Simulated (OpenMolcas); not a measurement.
**OLYP/ANO-R2 (DKH4) run of HBS (hydrogen boron sulfide)**

Aim: the vertical ionisation energy of HBS (hydrogen boron sulfide) at OLYP/ANO-R2 (DKH4), from 2 runs. 

Program for the calculation: OpenMolcas 26.06.

**Measured values to compare with.**

NIST CCCBDB quotes, for the gas: dipole moment 1.3 D.

The runs below are set against these values where they give the same quantity.

**1. The system as given**

HBS: 3 atoms, total charge 0, spin state singlet. As SMILES, `B=S`. Geometry: relaxed at PBE0-D4/def2-TZVP.

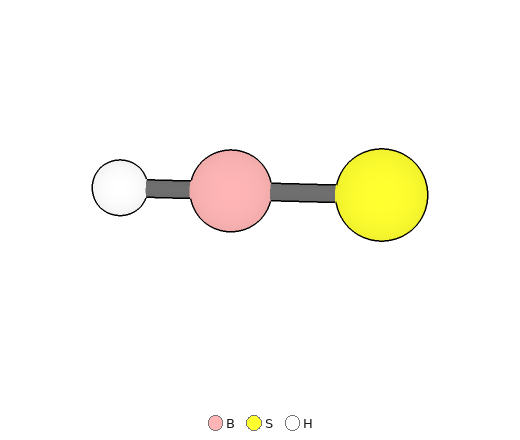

The structure, seen from a chosen angle (boron pink, sulfur yellow, hydrogen white).

**2. Energy and forces at OLYP/ANO-R2 (DKH4)**

The input, mol.xyz:

```xyz
3

B     -0.038660    -0.014560     0.134750
S      0.399170     0.147640    -1.393290
H     -0.360510    -0.133080     1.258530
```

The input, job.input:

```
&GATEWAY
  Coord=mol.xyz
  Basis=ANO-R2
  Group=NoSym

&SEWARD
  Relativistic=R04O02
  Expert

&SCF
  KSDFT=OLYP
  PrOrbitals=1 1

&ALASKA
```

Run with:

```sh
$ export MOLCAS_MEM=1860
$ pymolcas job.input > job.log
```

Log (excerpt; [...] marks lines left out):

```text
--- Start Module: gateway ---
[...]
--- Stop Module: gateway /rc=_RC_ALL_IS_WELL_ ---
[...]
 ###    WARNING:  EXPERT option is ON!                                       ###
 ###############################################################################
               SEWARD will generate:
[...]
      Basis functions           86
[...]
--- Start Module: scf ---
[...]
       Convergence after  12 Iterations
[...]
::    Total KS-DFT energy                            -424.7805841516
[...]
      Total spin, S                                     0.0000000000
[...]
      Total electronic charge=   22.000000
      Total            charge=   -0.000000
[...]
      Dipole Moment (debye):
      Origin of the operator (angstrom)=    0.2722    0.1006   -0.9501
                   X= -3.3262E-01               Y= -1.2314E-01               Z=  1.1609E+00           Total=  1.2139E+00
      Quadrupole Moment (debye*angstrom):
[...]
--- Stop Module: scf /rc=_RC_ALL_IS_WELL_ ---
[...]
--- Start Module: alaska ---
[...]
 *              Molecular gradients               *
 **************************************************
  Irreducible representation: a
 ------------------------------------------------------------------------------------------
                              X                       Y                       Z
 ------------------------------------------------------------------------------------------
  B1                2.08646495785736E-03    7.39440974543815E-04   -7.30595401766543E-03
  S2               -2.74401695514292E-03   -1.00179659973509E-03    9.58732846449983E-03
  H3                6.57551997279793E-04    2.62355625191751E-04   -2.28137444685839E-03
 ------------------------------------------------------------------------------------------
--- Stop Module: alaska /rc=_RC_ALL_IS_WELL_ ---
[...]
```

Wall time 21 s (1 thread of Arm Neoverse V1, shared host); peak memory 0.5 GiB.

**3. The doublet cation at the same level**

mol.xyz is that of step 2.

The input, job.inp:

```
>>> EXPORT MOLCAS_PRINT=2
&gateway
coord=mol.xyz
basis=ANO-R2
group=NoSym
&seward
relativistic=R04O02
expert
&scf
uhf
charge=1
spin=2
ksdft=OLYP
prorbitals=1 1
&alaska
```

Run with:

```sh
$ export MOLCAS_MEM=1860
$ pymolcas job.inp > job.log
```

Log (excerpt; [...] marks lines left out):

```text
--- Start Module: gateway ---
[...]
--- Stop Module: gateway /rc=_RC_ALL_IS_WELL_ ---
[...]
 ###    WARNING:  EXPERT option is ON!                                       ###
 ###############################################################################
               SEWARD will generate:
[...]
      Basis functions           86
[...]
--- Start Module: scf ---
[...]
       Convergence after  22 Iterations
[...]
::    Total KS-DFT energy                            -424.3746407731
[...]
      Total spin, S                                     0.5019638776
[...]
      Total electronic charge=   21.000000
      Total            charge=    1.000000
[...]
      Dipole Moment (debye):
      Origin of the operator (angstrom)=    0.2722    0.1006   -0.9501
                   X= -5.7821E-01               Y= -2.1456E-01               Z=  2.0177E+00           Total=  2.1099E+00
      Center of Charge (angstrom)
[...]
--- Stop Module: scf /rc=_RC_ALL_IS_WELL_ ---
[...]
--- Start Module: alaska ---
[...]
 *              Molecular gradients               *
 **************************************************
  Irreducible representation: a
 ------------------------------------------------------------------------------------------
                              X                       Y                       Z
 ------------------------------------------------------------------------------------------
  B1                2.20144708333425E-02    8.13100596305460E-03   -7.68488443115647E-02
  S2               -2.24696363909089E-02   -8.31339588521840E-03    7.84274752920417E-02
  H3                4.55165557567361E-04    1.82389922167833E-04   -1.57863098050171E-03
 ------------------------------------------------------------------------------------------
--- Stop Module: alaska /rc=_RC_ALL_IS_WELL_ ---
[...]
```

Wall time 29 s (1 thread of Arm Neoverse V1, shared host); peak memory 0.5 GiB.

**4. Results**

At OLYP/ANO-R2 (DKH4):

| quantity | value |
| --- | --- |
| singlet HBS: total energy | -424.78058 Eh |
| singlet HBS: dipole moment | 1.21 D |
| singlet HBS: HOMO energy | -7.23 eV |
| singlet HBS: LUMO energy | -1.89 eV |
| singlet HBS: HOMO–LUMO gap | 5.34 eV |
| singlet HBS: largest force on an atom | 0.515 eV/Å |
| doublet cation: total energy | -424.37464 Eh |
| doublet cation: HOMO energy (highest over α and β) | -15.27 eV |
| doublet cation: LUMO energy (lowest over α and β) | -14.82 eV |
| doublet cation: ⟨S²⟩ | 0.754 |
| doublet cation: largest force on an atom | 4.217 eV/Å |
| vertical ionisation energy (to the doublet cation) | 11.046 eV |

**Reading.** Removing an electron at fixed nuclei costs 11.05 eV (1066 kJ/mol). The largest force (singlet HBS) is 0.52 eV/Å: the shape isn't a stationary point for this species at this level. −ε(HOMO) before ionisation, 7.23 eV, is 3.82 eV below this ionisation energy. At OLYP/ANO-R2: The measured dipole moment is 1.30 D (NIST CCCBDB); the computed value is 0.09 D (7 %) too low.
